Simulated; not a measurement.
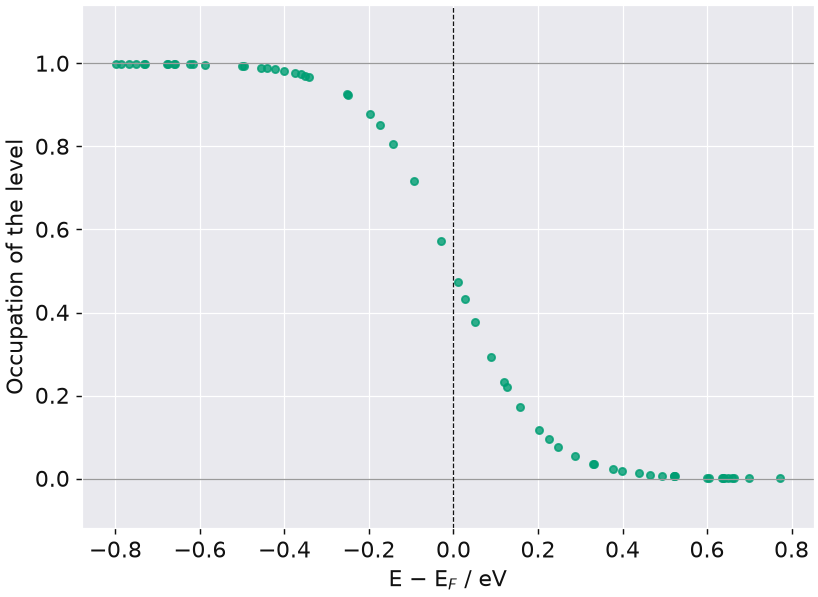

Occupations of the one-electron levels of the k mesh against their energy, from a run on Hf4AgPd, space group P4/mmm, 6 atoms in the cell, with the program.

Question: Which smearing scheme was used (Fermi-Dirac, Gaussian, Methfessel-Paxton or cold), and about what width?

Answer: Fermi-Dirac smearing with a width of 0.1 eV. The occupations stay between 0 and 1 and have long exponential tails; the slope at the Fermi level is 1/(4 × width).

Timing: the run behind this (6 atoms in its input) took 10 s of wall time on one thread of Intel Xeon Platinum 8488C (Sapphire Rapids). The host was shared, and the program was a development build.
